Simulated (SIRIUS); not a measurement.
System: MgO, space group P-6m2 (No. 187).

Starting cell:
```
Mg O
1.0
     2.93802    0.00000    0.00000
    -1.46901    2.54440    0.00000
     0.00000    0.00000    2.67968
Mg O
1 1
Direct
  0.00000 0.00000 0.00000
  0.33333 0.66667 0.50000
```

Calculation (SIRIUS 7.12.0): all-electron LAPW DFT, no spin polarisation; energies at scaled volumes of the given cell, shape and fractions fixed, counted from the fit's minimum, third-order Birch-Murnaghan fit. Level: PBEsol.

```tsv
setting	value
k mesh	10×10×10
occupations	Fermi–Dirac
smearing width	0.05 eV
potentials	all electron FP LAPW
program settings	basis apw+lo standard, gk cutoff 4.5 1/bohr, pw cutoff 23 1/bohr
```

What does the calculation give for the energy against volume? The volume takes the values 9.41, 9.62, 9.82, 10.02, 10.22, 10.42, 10.62 Å³/atom.

A third-order Birch–Murnaghan fit gives V0 = 9.73 Å³/atom, B0 = 146 GPa and B′ = 4.1. The energy is 5.07 meV/atom at volume 9.41 Å³/atom and 31.35 meV/atom at 10.62 Å³/atom; the lowest computed point is at volume 9.82 Å³/atom (0.27 meV/atom), in a single well.

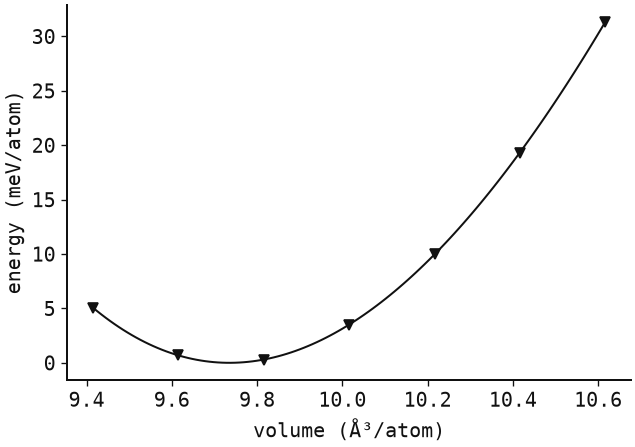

Caveats: shape and atomic fractions are frozen while scaling, which makes layered, chain and framework solids too stiff.

The PBEsol equation of state behind this (2 atoms in its input) took 8.2 min of wall time on one thread of Arm Neoverse V1. The host was shared with other jobs, which can slow a run.
